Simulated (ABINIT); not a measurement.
**How the form of the self-energy moves the gap of RbBr (Fm-3m)**

Wanted: the gap of RbBr (Fm-3m) under several approximations, with cost.

Main program and level: ABINIT 10.8.3; PBE and many-body steps on it, plane waves.

The database entry behind the starting cell differs from later determinations by our own check (about 0.5 % short), so it need not match the best structure at ambient conditions.

## (1) The starting structure

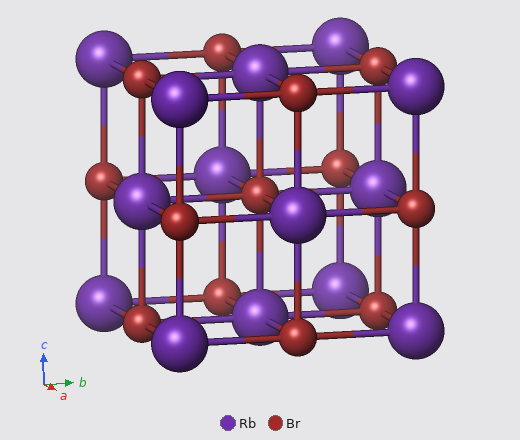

The starting structure, seen slightly off an axis (rubidium purple, bromine red). This picture shows the conventional cell, with its axes. Some periodic images of atoms are drawn too.

As a file:

```cif
data_structure
_symmetry_space_group_name_H-M 'Fm-3m'
_symmetry_Int_Tables_number 225
_cell_length_a 6.8540
_cell_length_b 6.8540
_cell_length_c 6.8540
_cell_angle_alpha 90.000
_cell_angle_beta 90.000
_cell_angle_gamma 90.000
_cell_volume 321.98
loop_
_atom_site_label
_atom_site_type_symbol
_atom_site_symmetry_multiplicity
_atom_site_Wyckoff_symbol
_atom_site_fract_x
_atom_site_fract_y
_atom_site_fract_z
_atom_site_occupancy
Rb1 Rb 4 a 0.00000 0.00000 0.00000 1
Br1 Br 4 b 0.50000 0.00000 0.00000 1
```

The cell and positions come from the Crystallography Open Database and are kept as given unless a step says otherwise.

## (2) Empty states on the mesh, 4×4×4 mesh, 695 bands

This step: ABINIT 10.8.3; DFT, PBE, plane waves, norm-conserving pseudopotentials.

The sums over transitions need many empty states on a uniform mesh; this step solves for them.

Contents of run.abi:

```
acell 3*1.0 Angstrom
rprim 
  0.000000000000 3.427000000000 3.427000000000
  3.427000000000 0.000000000000 3.427000000000
  3.427000000000 3.427000000000 -0.000000000000
ntypat 2
znucl 37 35
natom 2
typat 1 2
xred 
  0.000000000000 0.000000000000 0.000000000000
  0.500000000000 0.500000000000 0.500000000000
pp_dirpath "pseudos"
pseudos "Rb.upf, Br.upf"
ecut 19
ngkpt 4 4 4
nshiftk 1
shiftk 0 0 0
kptopt 1
chksymbreak 0
irdden 1
istwfk *1
nband 695
prtvol 0
optdriver 6
gwr_task "HDIAGO"
paral_kgb 0
occopt 1
indata_prefix "in"
outdata_prefix "out"
tmpdata_prefix "tmp"
```

Started as:

```bash
> OMP_NUM_THREADS=1 mpirun -n 4 abinit run.abi > log
```

The log of the run:

```text
.Version 10.8.3 of ABINIT. v10.8.2 released Aug 2026.

 Symmetries : space group Fm -3 m (#225); Bravais cF (face-center cubic)
[... echo of the input left out ...]
== DATASET  1 ==================================================================
-   mpi_nproc: 4, omp_nthreads: 1 (-1 if OMP is not activated)

--- !DatasetInfo
iteration_state: {dtset: 1, }
dimensions: {natom: 2, nkpt: 8, mband: 695, nsppol: 1, nspinor: 1, nspden: 1, mpw: 2180, }
cutoff_energies: {ecut:  19.0, pawecutdg:  -1.0, }
[...]
Direct band gap semiconductor
 Fundamental gap:     4.364 (eV)
   VBM:    -1.042 (eV) at k: [ 0.0000E+00,  0.0000E+00,  0.0000E+00]
   CBM:     3.322 (eV) at k: [ 0.0000E+00,  0.0000E+00,  0.0000E+00]
 Direct gap:         4.364 (eV) at k: [ 0.0000E+00,  0.0000E+00,  0.0000E+00]

== END DATASET(S) ==============================================================
================================================================================

 -outvars: echo values of variables after computation  --------
           etotal      0.0000000000E+00
            nband         695
             nkpt           8
          spgroup         225
 [... the other variables as echoed above ...]

 Calculation completed.
```

Elapsed: 26 s, on 4 MPI ranks of Arm Neoverse V1, shared host; peak memory 1.4 GiB.

This step gave:

```yaml
gap: 4.364 eV
k_of_the_valence_top: 0, 0, 0
k_of_the_conduction_bottom: 0, 0, 0
least_direct_gap: 4.364 eV
k_points_computed: 8
lowest_point_of_the_top_converged_band_above_the_valence_top: 234.3859 eV
```

On this mesh the gap is 4.364 eV.

The density comes from a self-consistent run that is not shown.

## (3) Screening, 4×4×4 mesh, 687 bands, screening to 304.8 eV

The RPA dielectric matrix is built and inverted for each q.

This step: RPA screening on PBE, plane waves, norm-conserving pseudopotentials.

Edit run.abi of step 2 so:

```diff
@@ -20,10 +20,11 @@
 chksymbreak 0
-irdden 1
 istwfk *1
-nband 695
-prtvol 0
-optdriver 6
-gwr_task "HDIAGO"
-paral_kgb 0
 occopt 1
+irdwfk 1
+optdriver 3
+nband 687
+ecuteps 11.2
+inclvkb 2
+awtr 1
+symchi 1
 indata_prefix "in"
```

The log of the run:

```text
.Version 10.8.3 of ABINIT. v10.8.2 released Aug 2026.

 Symmetries : space group Fm -3 m (#225); Bravais cF (face-center cubic)
[... echo of the input left out ...]
== DATASET  1 ==================================================================
-   mpi_nproc: 4, omp_nthreads: 1 (-1 if OMP is not activated)

--- !DatasetInfo
iteration_state: {dtset: 1, }
dimensions: {natom: 2, nkpt: 8, mband: 687, nsppol: 1, nspinor: 1, nspden: 1, mpw: 2180, }
cutoff_energies: {ecut:  19.0, pawecutdg:  -1.0, }
electrons: {nelect:   1.60000000E+01, charge:   0.00000000E+00, occopt:   1.00000000E+00, tsmear:   1.00000000E-02, }

 SCREENING: Calculation of the susceptibility and dielectric matrices

 Based on a program developped by R.W. Godby, V. Olevano, G. Onida, and L. Reining.
 Incorporated in ABINIT by V. Olevano, G.-M. Rignanese, and M. Torrent.
.Using double precision arithmetic ; gwpc =  8

[... cell and pseudopotentials left out ...]
--------------------------------------------------------------------------------

 ==== K-mesh for the wavefunctions ====
 Number of points in the irreducible wedge :     8
[... list of points left out ...]
 Together with 48 symmetry operations and time-reversal symmetry
 yields    64 points in the full Brillouin Zone.

 ==== Q-mesh for the screening function ====
 Number of points in the irreducible wedge :     8
[... list of points left out ...]
 Together with 48 symmetry operations and time-reversal symmetry
 yields    64 points in the full Brillouin Zone.

 setmesh: FFT mesh size selected  =    32x   32x   32
          total number of points  =        32768

 vcoul_init : cutoff-mode = AUXILIARY_FUNCTION
 q-points for optical limit:   1
     1)      0.000010    0.000020    0.000030

- screening: taking advantage of time-reversal symmetry
- Maximum band index for partially occupied states nbvw = 8
- Remaining bands to be divided among processors   nbcw = 679
- Number of bands treated by each node ~169

 Number of electrons calculated from density =   16.0000; Expected =   16.0000
 average of density, n =  0.029454
 r_s =    2.0087
 omega_plasma =   16.5551 [eV]

 calculating chi0 at frequencies [eV] :
  1    0.000000E+00    0.000000E+00
  2    0.000000E+00    1.655507E+01

--------------------------------------------------------------------------------
  q-point number  1        q = ( 0.000000, 0.000000, 0.000000) [r.l.u.]
--------------------------------------------------------------------------------
[... chi0 elements left out ...]
 For q-point:  0.000010 0.000020 0.000030
  dielectric constant =   2.3653
  dielectric constant without local fields =   2.8438

  Average fulfillment of the sum rule on Im[epsilon] for q-point    1 :     99.85  [%]
[... wings left out ...]
  q-point number  2        q = ( 0.250000, 0.000000, 0.000000) [r.l.u.]
--------------------------------------------------------------------------------
[... chi0 elements left out ...]
  Average fulfillment of the sum rule on Im[epsilon] for q-point    2 :    101.34  [%]

 [... 6 further q-points ...]
```

The job ended after 11 min (4 MPI ranks; peak memory 3.8 GiB; 43 min of CPU time).

This step gave:

```yaml
eps_infinity_with_local_fields_on_this_mesh_along_the_program_s_q_direction: 2.365
the_same_without_local_fields: 2.844
plasma_frequency: 16.56 eV
plane_waves_in_the_screening_matrix: 941
```

Local fields lower ε∞ by 17 %.

## (4) G0W0, Godby-Needs plasmon pole

The self-energy is evaluated for the states that the input lists, and the levels follow from it, in one-shot runs by the linearised quasiparticle equation.

This step: G0W0 on PBE, plane waves, norm-conserving pseudopotentials.

Edit run.abi of step 3 so:

```diff
@@ -23,8 +23,15 @@
 irdwfk 1
-optdriver 3
+optdriver 4
 nband 687
+gwcalctyp 0
+ecutsigx 19
+symsigma 1
+nkptgw 1
+kptgw 
+  0.0000000000 0.0000000000 0.0000000000
+bdgw 
+  6 12
 ecuteps 11.2
-inclvkb 2
-awtr 1
-symchi 1
+irdscr 1
+ppmodel 1
 indata_prefix "in"
```

The log of the run:

```text
.Version 10.8.3 of ABINIT. v10.8.2 released Aug 2026.

 Symmetries : space group Fm -3 m (#225); Bravais cF (face-center cubic)
[... echo of the input left out ...]
== DATASET  1 ==================================================================
-   mpi_nproc: 4, omp_nthreads: 1 (-1 if OMP is not activated)

--- !DatasetInfo
iteration_state: {dtset: 1, }
dimensions: {natom: 2, nkpt: 8, mband: 687, nsppol: 1, nspinor: 1, nspden: 1, mpw: 2180, }
cutoff_energies: {ecut:  19.0, pawecutdg:  -1.0, }
electrons: {nelect:   1.60000000E+01, charge:   0.00000000E+00, occopt:   1.00000000E+00, tsmear:   1.00000000E-02, }

 SIGMA: Calculation of the GW corrections

 Based on a program developped by R.W. Godby, V. Olevano, G. Onida, and L. Reining.
 Incorporated in ABINIT by V. Olevano, G.-M. Rignanese, and M. Torrent.
.Using double precision arithmetic ; gwpc =  8

[... cell and pseudopotentials left out ...]
--------------------------------------------------------------------------------

 ==== K-mesh for the wavefunctions ====
 Number of points in the irreducible wedge :     8
[... list of points left out ...]
 Together with 48 symmetry operations and time-reversal symmetry
 yields    64 points in the full Brillouin Zone.

 ==== Q-mesh for screening function ====
 Number of points in the irreducible wedge :     8
[... list of points left out ...]
 Together with 48 symmetry operations and time-reversal symmetry
 yields    64 points in the full Brillouin Zone.

 vcoul_init : cutoff-mode = AUXILIARY_FUNCTION
 q-points for optical limit:   1
     1)      0.000010    0.000020    0.000030
 setmesh: FFT mesh size selected  =    36x   36x   36
          total number of points  =        46656

 Number of electrons calculated from density =   16.0000; Expected =   16.0000
 average of density, n =  0.029454
 r_s =    2.0087
 omega_plasma =   16.5551 [eV]

 === KS Band Gaps ===
  >>>> For spin  1
   Minimum direct gap =   4.3636 [eV], located at k-point      :   0.0000  0.0000  0.0000
   Fundamental gap    =   4.3636 [eV], Top of valence bands at :   0.0000  0.0000  0.0000
                                       Bottom of conduction at :   0.0000  0.0000  0.0000
 SIGMA fundamental parameters:
 PLASMON POLE MODEL  1
 number of plane-waves for SigmaX                 2109
 number of plane-waves for SigmaC and W            941
 number of plane-waves for wavefunctions          2109
 number of bands                                   687
 number of independent spin polarizations            1
 number of spinorial components                      1
 number of k-points in IBZ                           8
 number of q-points in IBZ                           8
 number of symmetry operations                      48
 number of k-points in BZ                           64
 number of q-points in BZ                           64
 number of frequencies for dSigma/dE                 9
 frequency step for dSigma/dE [eV]                0.25
 number of omega for Sigma on real axis              0
 max omega for Sigma on real axis  [eV]           0.00
 zcut for avoiding poles [eV]                     0.10

 EPSILON^-1 parameters (SCR file):
 dimension of the eps^-1 matrix on file            941
 dimension of the eps^-1 matrix used               941
 number of plane-waves for wavefunctions          2109
 number of bands                                   687
 number of q-points in IBZ                           8
 number of frequencies                               2
 number of real frequencies                          1
 number of imag frequencies                          1

 matrix elements of self-energy operator (all in [eV])

 Perturbative Calculation

--- !SelfEnergy_ee
iteration_state: {dtset: 1, }
kpoint     : [   0.000,    0.000,    0.000, ]
spin       : 1
KS_gap     :    4.364
QP_gap     :    6.894
Delta_QP_KS:    2.531
data: !SigmaeeData |
     Band     E0 <VxcDFT>   SigX SigC(E0)      Z dSigC/dE  Sig(E)    E-E0       E
        6  -1.042 -12.668 -16.491   1.341   0.811  -0.233 -14.682  -2.013  -3.055
        7  -1.042 -12.668 -16.491   1.341   0.811  -0.233 -14.682  -2.013  -3.055
        8  -1.042 -12.668 -16.491   1.341   0.811  -0.233 -14.682  -2.013  -3.055
        9   3.322  -6.375  -2.894  -2.884   0.867  -0.153  -5.858   0.517   3.839
       10   6.243  -7.381  -3.248  -3.008   0.862  -0.160  -6.411   0.970   7.213
       11   6.243  -7.381  -3.248  -3.008   0.862  -0.160  -6.411   0.970   7.213
       12   6.243  -7.381  -3.248  -3.008   0.862  -0.160  -6.411   0.970   7.213

== END DATASET(S) ==============================================================
================================================================================

 -outvars: echo values of variables after computation  --------
           etotal      0.0000000000E+00
            nband         687
             nkpt           8
          spgroup         225
 [... the other variables as echoed above ...]

 Calculation completed.
```

The job ended after 6.4 min (4 MPI ranks; peak memory 5.1 GiB).

Numbers from this step:

| Property | Result |
| --- | --- |
| G0W0 gap on the points computed | 6.894 eV |
| starting gap on the mesh | 4.364 eV |
| k of the valence top | 0, 0, 0 |
| k of the conduction bottom | 0, 0, 0 |
| Z at the valence top | 0.811 |
| Z at the conduction bottom | 0.867 |
| least direct G0W0 gap on the computed points | 6.894 eV |

The gap on the mesh goes from 4.36 eV to 6.89 eV, a correction of +2.53 eV.

## (5) G0W0, Hybertsen-Louie plasmon pole

Edit run.abi of step 4 so:

```diff
@@ -35,3 +35,3 @@
 irdscr 1
-ppmodel 1
+ppmodel 2
 indata_prefix "in"
```

The log of the run:

```text
.Version 10.8.3 of ABINIT. v10.8.2 released Aug 2026.

 Symmetries : space group Fm -3 m (#225); Bravais cF (face-center cubic)
[... echo of the input left out ...]
== DATASET  1 ==================================================================
-   mpi_nproc: 4, omp_nthreads: 1 (-1 if OMP is not activated)

--- !DatasetInfo
iteration_state: {dtset: 1, }
dimensions: {natom: 2, nkpt: 8, mband: 687, nsppol: 1, nspinor: 1, nspden: 1, mpw: 2180, }
cutoff_energies: {ecut:  19.0, pawecutdg:  -1.0, }
electrons: {nelect:   1.60000000E+01, charge:   0.00000000E+00, occopt:   1.00000000E+00, tsmear:   1.00000000E-02, }

 SIGMA: Calculation of the GW corrections

 Based on a program developped by R.W. Godby, V. Olevano, G. Onida, and L. Reining.
 Incorporated in ABINIT by V. Olevano, G.-M. Rignanese, and M. Torrent.
.Using double precision arithmetic ; gwpc =  8

[... cell and pseudopotentials left out ...]
--------------------------------------------------------------------------------

 ==== K-mesh for the wavefunctions ====
 Number of points in the irreducible wedge :     8
[... list of points left out ...]
 Together with 48 symmetry operations and time-reversal symmetry
 yields    64 points in the full Brillouin Zone.

 ==== Q-mesh for screening function ====
 Number of points in the irreducible wedge :     8
[... list of points left out ...]
 Together with 48 symmetry operations and time-reversal symmetry
 yields    64 points in the full Brillouin Zone.

 vcoul_init : cutoff-mode = AUXILIARY_FUNCTION
 q-points for optical limit:   1
     1)      0.000010    0.000020    0.000030
 setmesh: FFT mesh size selected  =    36x   36x   36
          total number of points  =        46656

 Number of electrons calculated from density =   16.0000; Expected =   16.0000
[...]
number of q-points in BZ                           64
 number of frequencies for dSigma/dE                 9
 frequency step for dSigma/dE [eV]                0.25
 number of omega for Sigma on real axis              0
 max omega for Sigma on real axis  [eV]           0.00
 zcut for avoiding poles [eV]                     0.10

 EPSILON^-1 parameters (SCR file):
 dimension of the eps^-1 matrix on file            941
 dimension of the eps^-1 matrix used               941
 number of plane-waves for wavefunctions          2109
 number of bands                                   687
 number of q-points in IBZ                           8
 number of frequencies                               2
 number of real frequencies                          1
 number of imag frequencies                          1

 matrix elements of self-energy operator (all in [eV])

 Perturbative Calculation

--- !SelfEnergy_ee
iteration_state: {dtset: 1, }
kpoint     : [   0.000,    0.000,    0.000, ]
spin       : 1
KS_gap     :    4.364
QP_gap     :    7.169
Delta_QP_KS:    2.805
data: !SigmaeeData |
     Band     E0 <VxcDFT>   SigX SigC(E0)      Z dSigC/dE  Sig(E)    E-E0       E
        6  -1.042 -12.668 -16.491   0.922   0.852  -0.173 -15.141  -2.472  -3.514
        7  -1.042 -12.668 -16.491   0.922   0.852  -0.173 -15.141  -2.472  -3.514
        8  -1.042 -12.668 -16.491   0.922   0.852  -0.173 -15.141  -2.472  -3.514
        9   3.322  -6.375  -2.894  -3.105   0.887  -0.128  -6.042   0.333   3.655
       10   6.243  -7.381  -3.248  -3.247   0.882  -0.133  -6.600   0.781   7.024
       11   6.243  -7.381  -3.248  -3.247   0.882  -0.133  -6.600   0.781   7.024
       12   6.243  -7.381  -3.248  -3.247   0.882  -0.133  -6.600   0.781   7.024

== END DATASET(S) ==============================================================
================================================================================

 -outvars: echo values of variables after computation  --------
           etotal      0.0000000000E+00
            nband         687
             nkpt           8
          spgroup         225
 [... the other variables as echoed above ...]

 Calculation completed.
```

It took 6.2 min on 4 MPI ranks; peak memory 4.7 GiB.

Numbers from this step:

| Item | Value |
| --- | --- |
| G0W0 gap on the points computed | 7.169 eV |
| starting gap on the mesh | 4.364 eV |
| k of the valence top | 0, 0, 0 |
| k of the conduction bottom | 0, 0, 0 |
| Z at the valence top | 0.852 |
| Z at the conduction bottom | 0.887 |
| least direct G0W0 gap on the computed points | 7.169 eV |

Against G0W0 in ABINIT (4×4×4 mesh, 687 bands, screening to 304.8 eV, Godby-Needs plasmon pole), the gap moves by +0.275 eV.

## (6) G0W0, von der Linden-Horsch plasmon pole

Edit run.abi of step 5 so:

```diff
@@ -35,3 +35,3 @@
 irdscr 1
-ppmodel 2
+ppmodel 3
 indata_prefix "in"
```

The log of the run:

```text
.Version 10.8.3 of ABINIT. v10.8.2 released Aug 2026.

 Symmetries : space group Fm -3 m (#225); Bravais cF (face-center cubic)
[... echo of the input left out ...]
== DATASET  1 ==================================================================
-   mpi_nproc: 4, omp_nthreads: 1 (-1 if OMP is not activated)

--- !DatasetInfo
iteration_state: {dtset: 1, }
dimensions: {natom: 2, nkpt: 8, mband: 687, nsppol: 1, nspinor: 1, nspden: 1, mpw: 2180, }
cutoff_energies: {ecut:  19.0, pawecutdg:  -1.0, }
[...]
10   6.243  -7.381  -3.248  -3.356   0.906  -0.104  -6.677   0.704   6.947
       11   6.243  -7.381  -3.248  -3.356   0.906  -0.104  -6.677   0.704   6.947
       12   6.243  -7.381  -3.248  -3.356   0.906  -0.104  -6.677   0.704   6.947

== END DATASET(S) ==============================================================
================================================================================

 -outvars: echo values of variables after computation  --------
           etotal      0.0000000000E+00
            nband         687
             nkpt           8
          spgroup         225
 [... the other variables as echoed above ...]

 Calculation completed.
```

Wall time 2.4 min (4 MPI ranks); peak memory 4.2 GiB; 9.6 min of CPU time.

This step gave:

```
G0W0 gap on the points computed              : 7.138 eV
starting gap on the mesh                     : 4.364 eV
k of the valence top                         : 0, 0, 0
k of the conduction bottom                   : 0, 0, 0
least direct G0W0 gap on the computed points : 7.138 eV
```

Against G0W0 in ABINIT (4×4×4 mesh, 687 bands, screening to 304.8 eV, Godby-Needs plasmon pole), the gap moves by +0.244 eV.

[end of part 1 of 2]

[Paths, hosts, dates, memory and timing lines, banners, echoed tables and standing remarks are left out of the program output.]

[Logs are printed without paths, hosts, clocks, repeated set-up lines and the standing remarks that a program may print on its own settings, such as how far it seeks lower states.]

[Runs of the session that timed out or met a known fault of the program may be left out.]

[Hosts, paths, dates, database ids (printed as entryN), source tags and the programs' standing remarks are cut or masked in the printed files.]

[G0W0 gaps are taken among the corrected bands and points alone; a level outside them can change the order at an edge.]

[Where the unnamed code stands beside ABINIT at settings called matched, ABINIT's density can come from a denser mesh and the files from another edition; pairs whose starting gaps differed by over 0.03 eV were left out, so agreement reads better than it is.]
